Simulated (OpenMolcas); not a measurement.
**Co³⁺: multiconfigurational calculation**

System: Co³⁺, among 5 point charges of −1 e at 2.07 Å, square pyramid (C4v), axial distortion 1.17, whose field is part of the energies.
Method: state-averaged SS-CASPT2, IPEA shift 0.25, imaginary shift 0.1 hartree, closed shells 3s 3p correlated, active space 6 electrons in the shell 3d, basis ANO-RCC-VTZP, DKH2 scalar Hamiltonian, spin-orbit coupling by RASSI with atomic mean-field integrals (OpenMolcas).

## Summary

| quantity | value |
| --- | --- |
| outcome | converged |
| energy of the lowest spin-free term | −1393.98546 hartree |
| energy of the lowest spin-orbit level | −1393.98833 hartree |
| CASPT2 correlation energy | −0.4065 hartree |
| largest spread among components of a term | 1.5 cm⁻¹ |
| lowest reference weight | 0.942 |
| hardware | 1 CPU thread, shared host |
| wall time | 21 s |

## Notes

To bear in mind: point charges lack covalency, field too small at true ligand charges; small active space favours high spin, ground spin may be wrong.

## Input
```
&GATEWAY
Coord
1

Co 0.0 0.0 0.0
Basis=ANO-RCC-VTZP
Group=NoSym
NoMove
AngMom=0.0 0.0 0.0
AMFI
XField
5 Angstrom 0
2.070000 0.000000 0.000000 -1.000000
0.000000 2.070000 0.000000 -1.000000
-2.070000 0.000000 0.000000 -1.000000
0.000000 -2.070000 0.000000 -1.000000
0.000000 0.000000 2.421900 -1.000000
&SEWARD
&RASSCF
FileOrb=start.orb
Symmetry=1
Spin=5
nActEl=6 0 0
Inactive=9
Ras2=5
CIRoot=5 5 1
SDav=5
CIMx=300
Iter=120 100
PrWF=0.3
OrbListing=Nothing
MaxOrb=0
>>> COPY $Project.JobIph JOB001
&RASSCF
FileOrb=start.orb
Symmetry=1
Spin=3
nActEl=6 0 0
Inactive=9
Ras2=5
CIRoot=45 45 1
SDav=45
CIMx=300
Iter=120 100
PrWF=0.3
OrbListing=Nothing
MaxOrb=0
>>> COPY $Project.JobIph JOB002
&RASSCF
FileOrb=start.orb
Symmetry=1
Spin=1
nActEl=6 0 0
Inactive=9
Ras2=5
CIRoot=50 50 1
SDav=50
CIMx=300
Iter=120 100
PrWF=0.3
OrbListing=Nothing
MaxOrb=0
>>> COPY $Project.JobIph JOB003
&RASSI
NrOfJobIphs=3 5 45 50
1 2 3 4 5
1 2 3 4 5 6 7 8 9 10 11 12 13 14 15 16 17 18 19 20 21 22 23 24 25 26 27
28 29 30 31 32 33 34 35 36 37 38 39 40 41 42 43 44 45
1 2 3 4 5 6 7 8 9 10 11 12 13 14 15 16 17 18 19 20 21 22 23 24 25 26 27
28 29 30 31 32 33 34 35 36 37 38 39 40 41 42 43 44 45 46 47 48 49 50
IphNames
JOB001
JOB002
JOB003
EJob
SpinOrbit
DIPRint=1.0
SOCoupling=1000.0
Subsets=2
Property=9
'ANGMOM' 1 'ANGMOM' 2 'ANGMOM' 3 'MLTPL  1' 1 'MLTPL  1' 2 'MLTPL  1' 3
'AMFI' 1 'AMFI' 2 'AMFI' 3
SOProperty=3
'ANGMOM' 1 'ANGMOM' 2 'ANGMOM' 3
>>> COPY JOB001 $Project.JobIph
&CASPT2
Multistate=5 1 2 3 4 5
NoMult
Frozen=5
IPEA=0.25
Imaginary=0.1
MaxIter=60
WThr=0.0 0.3 0.05
PrWF=0.5
NoMix
>>> COPY JOB002 $Project.JobIph
&CASPT2
Multistate=45 1 2 3 4 5 6 7 8 9 10 11 12 13 14 15 16 17 18 19 20 21 22
23 24 25 26 27 28 29 30 31 32 33 34 35 36 37 38 39 40 41 42 43 44 45
NoMult
Frozen=5
IPEA=0.25
Imaginary=0.1
MaxIter=60
WThr=0.0 0.3 0.05
PrWF=0.5
NoMix
>>> COPY JOB003 $Project.JobIph
&CASPT2
Multistate=50 1 2 3 4 5 6 7 8 9 10 11 12 13 14 15 16 17 18 19 20 21 22
23 24 25 26 27 28 29 30 31 32 33 34 35 36 37 38 39 40 41 42 43 44 45 46
47 48 49 50
NoMult
Frozen=5
IPEA=0.25
Imaginary=0.1
MaxIter=60
WThr=0.0 0.3 0.05
PrWF=0.5
NoMix
```

The file start.orb holds starting orbitals from an earlier step. A driver script formed the levels outside the program, from RASSI's spin-orbit matrix and the CASPT2 energies (for multi-state variants, the effective Hamiltonian), averaged over the components of each term or state. The log and the time are those of the CASPT2 step.

Launched with:
```bash
OMP_NUM_THREADS=1 MOLCAS_MEM=1689 MOLCAS_PROJECT=a pymolcas a.inp > a.log  # once for each step of the input, in one work folder
```

## The program's output (extracts)
```
--- CASPT2 ---
Orbital specifications:
      -----------------------

      Symmetry species                           1
                                                 a
      Frozen orbitals                            5
      Inactive orbitals                          4
      Active orbitals                            5
      Secondary orbitals                        45
      Deleted orbitals                           0
      Number of basis functions                 59
Type of calculation                        SS-CASPT2
      Fock operator                              state-specific
      IPEA shift                                 0.25
      Real shift                                 0.00
      Imaginary shift                            0.10
      The input orbitals will be transformed to quasi-canonical
Reference energy:       -1393.5789845756
      E2 (Non-variational):      -0.4063991253
      Shift correction:          -0.0000804533
      E2 (Variational):          -0.4064795785
      Total energy:           -1393.9854641541
      Residual norm:              0.0000002294
      Reference weight:           0.95357
      Contributions to the CASPT2 correlation energy
      Active & Virtual Only:         -0.1179919798
      One Inactive Excited:          -0.1981564876
      Two Inactive Excited:          -0.0902506578
Reference energy:       -1393.5780943790
      E2 (Non-variational):      -0.4069853973
      Shift correction:          -0.0000814583
      E2 (Variational):          -0.4070668556
      Total energy:           -1393.9851612345
      Residual norm:              0.0000004608
      Reference weight:           0.95337
      Contributions to the CASPT2 correlation energy
      Active & Virtual Only:         -0.1181770813
      One Inactive Excited:          -0.1984028328
      Two Inactive Excited:          -0.0904054832
::    CASPT2 Root  1     Total energy:  -1393.98546415
::    CASPT2 Root  2     Total energy:  -1393.98516123
::    CASPT2 Root  3     Total energy:  -1393.98516790
::    CASPT2 Root  4     Total energy:  -1393.97322428
::    CASPT2 Root  5     Total energy:  -1393.96507969
--- CASPT2 ---
Orbital specifications:
      -----------------------

      Symmetry species                           1
                                                 a
      Frozen orbitals                            5
      Inactive orbitals                          4
      Active orbitals                            5
      Secondary orbitals                        45
      Deleted orbitals                           0
      Number of basis functions                 59
Type of calculation                        SS-CASPT2
      Fock operator                              state-specific
      IPEA shift                                 0.25
      Real shift                                 0.00
      Imaginary shift                            0.10
      The input orbitals will be transformed to quasi-canonical
Reference energy:       -1393.4620492199
      E2 (Non-variational):      -0.4150809567
      Shift correction:          -0.0000826165
      E2 (Variational):          -0.4151635732
      Total energy:           -1393.8772127930
      Residual norm:              0.0000009804
      Reference weight:           0.95233
      Contributions to the CASPT2 correlation energy
      Active & Virtual Only:         -0.1201921307
      One Inactive Excited:          -0.2094308414
      Two Inactive Excited:          -0.0854579847
Reference energy:       -1393.4620492199
      E2 (Non-variational):      -0.4150809545
      Shift correction:          -0.0000826165
      E2 (Variational):          -0.4151635710
      Total energy:           -1393.8772127908
      Residual norm:              0.0000009804
      Reference weight:           0.95233
      Contributions to the CASPT2 correlation energy
      Active & Virtual Only:         -0.1201921281
      One Inactive Excited:          -0.2094308415
      Two Inactive Excited:          -0.0854579848
::    CASPT2 Root  1     Total energy:  -1393.87721279
::    CASPT2 Root  2     Total energy:  -1393.87721279
::    CASPT2 Root  3     Total energy:  -1393.87370991
::    CASPT2 Root  4     Total energy:  -1393.87410021
::    CASPT2 Root  5     Total energy:  -1393.87380742
::    CASPT2 Root  6     Total energy:  -1393.87380742
::    CASPT2 Root  7     Total energy:  -1393.87266818
::    CASPT2 Root  8     Total energy:  -1393.87133539
::    CASPT2 Root  9     Total energy:  -1393.87178015
::    CASPT2 Root 10     Total energy:  -1393.87178015
::    CASPT2 Root 11     Total energy:  -1393.87112878
::    CASPT2 Root 12     Total energy:  -1393.87320692
::    CASPT2 Root 13     Total energy:  -1393.87320691
::    CASPT2 Root 14     Total energy:  -1393.87157421
::    CASPT2 Root 15     Total energy:  -1393.86587534
::    CASPT2 Root 16     Total energy:  -1393.86283335
::    CASPT2 Root 17     Total energy:  -1393.86248071
::    CASPT2 Root 18     Total energy:  -1393.86248071
::    CASPT2 Root 19     Total energy:  -1393.86143557
::    CASPT2 Root 20     Total energy:  -1393.86230425
::    CASPT2 Root 21     Total energy:  -1393.86230425
::    CASPT2 Root 22     Total energy:  -1393.84913230
::    CASPT2 Root 23     Total energy:  -1393.84885968
::    CASPT2 Root 24     Total energy:  -1393.84885968
::    CASPT2 Root 25     Total energy:  -1393.84802685
::    CASPT2 Root 26     Total energy:  -1393.84375493
::    CASPT2 Root 27     Total energy:  -1393.84381289
::    CASPT2 Root 28     Total energy:  -1393.84381289
::    CASPT2 Root 29     Total energy:  -1393.84314683
::    CASPT2 Root 30     Total energy:  -1393.84280483
--- CASPT2 ---
Orbital specifications:
      -----------------------

      Symmetry species                           1
                                                 a
      Frozen orbitals                            5
      Inactive orbitals                          4
      Active orbitals                            5
      Secondary orbitals                        45
      Deleted orbitals                           0
      Number of basis functions                 59
Type of calculation                        SS-CASPT2
      Fock operator                              state-specific
      IPEA shift                                 0.25
      Real shift                                 0.00
      Imaginary shift                            0.10
      The input orbitals will be transformed to quasi-canonical
Reference energy:       -1393.4054700453
      E2 (Non-variational):      -0.4175959483
      Shift correction:          -0.0000829082
      E2 (Variational):          -0.4176788565
      Total energy:           -1393.8231489018
      Residual norm:              0.0000006065
      Reference weight:           0.95205
      Contributions to the CASPT2 correlation energy
      Active & Virtual Only:         -0.1207418827
      One Inactive Excited:          -0.2145431065
      Two Inactive Excited:          -0.0823109590
Reference energy:       -1393.4053997007
      E2 (Non-variational):      -0.4176797054
      Shift correction:          -0.0000829916
      E2 (Variational):          -0.4177626970
      Total energy:           -1393.8231623977
      Residual norm:              0.0000006167
      Reference weight:           0.95202
      Contributions to the CASPT2 correlation energy
      Active & Virtual Only:         -0.1206871891
      One Inactive Excited:          -0.2149644880
      Two Inactive Excited:          -0.0820280282
::    CASPT2 Root  1     Total energy:  -1393.82314890
::    CASPT2 Root  2     Total energy:  -1393.82316240
::    CASPT2 Root  3     Total energy:  -1393.82291584
::    CASPT2 Root  4     Total energy:  -1393.82291584
::    CASPT2 Root  5     Total energy:  -1393.81678473
::    CASPT2 Root  6     Total energy:  -1393.81711157
::    CASPT2 Root  7     Total energy:  -1393.81819822
::    CASPT2 Root  8     Total energy:  -1393.81819822
::    CASPT2 Root  9     Total energy:  -1393.81621361
::    CASPT2 Root 10     Total energy:  -1393.81807129
::    CASPT2 Root 11     Total energy:  -1393.81438383
::    CASPT2 Root 12     Total energy:  -1393.81438383
::    CASPT2 Root 13     Total energy:  -1393.81599135
::    CASPT2 Root 14     Total energy:  -1393.80558970
::    CASPT2 Root 15     Total energy:  -1393.80683651
::    CASPT2 Root 16     Total energy:  -1393.80683650
::    CASPT2 Root 17     Total energy:  -1393.80853627
::    CASPT2 Root 18     Total energy:  -1393.80751737
::    CASPT2 Root 19     Total energy:  -1393.81044663
::    CASPT2 Root 20     Total energy:  -1393.81050703
::    CASPT2 Root 21     Total energy:  -1393.80581548
::    CASPT2 Root 22     Total energy:  -1393.80581548
::    CASPT2 Root 23     Total energy:  -1393.79388282
::    CASPT2 Root 24     Total energy:  -1393.79432346
::    CASPT2 Root 25     Total energy:  -1393.78598420
::    CASPT2 Root 26     Total energy:  -1393.78419556
::    CASPT2 Root 27     Total energy:  -1393.78419557
::    CASPT2 Root 28     Total energy:  -1393.77292245
::    CASPT2 Root 29     Total energy:  -1393.75846447
::    CASPT2 Root 30     Total energy:  -1393.75846447
```

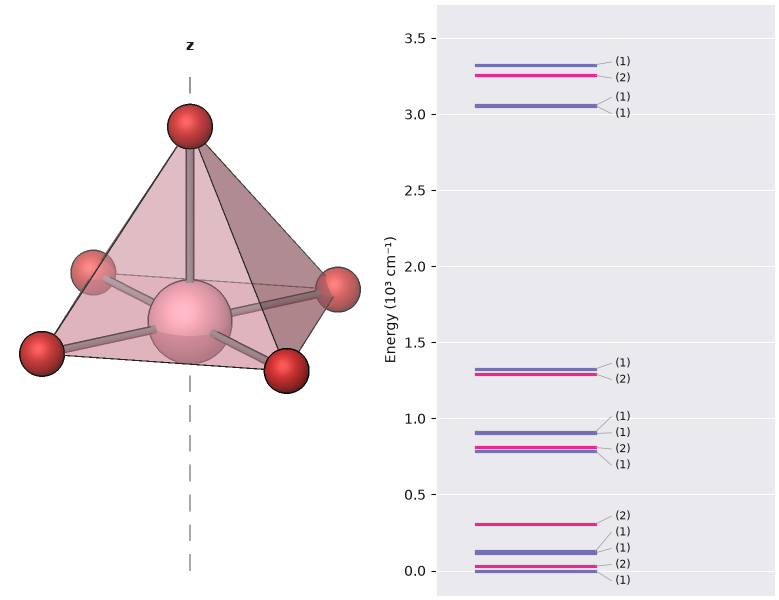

Fig. 1: Co³⁺ (3d⁶) among 5 point charges of −1 e at 2.07 Å, arranged as: square pyramid (C4v), axial distortion 1.17, with its levels. Labels give the representation in O, Td, D4 or D3 as the site allows (double group for half-integer spin) where it could be assigned and, in brackets, the degeneracy; spin-free states, where drawn, share the zero of the spin-orbit levels. The ground level is non-degenerate, 100 % from states of spin multiplicity 5. The next level lies at 29 cm⁻¹.
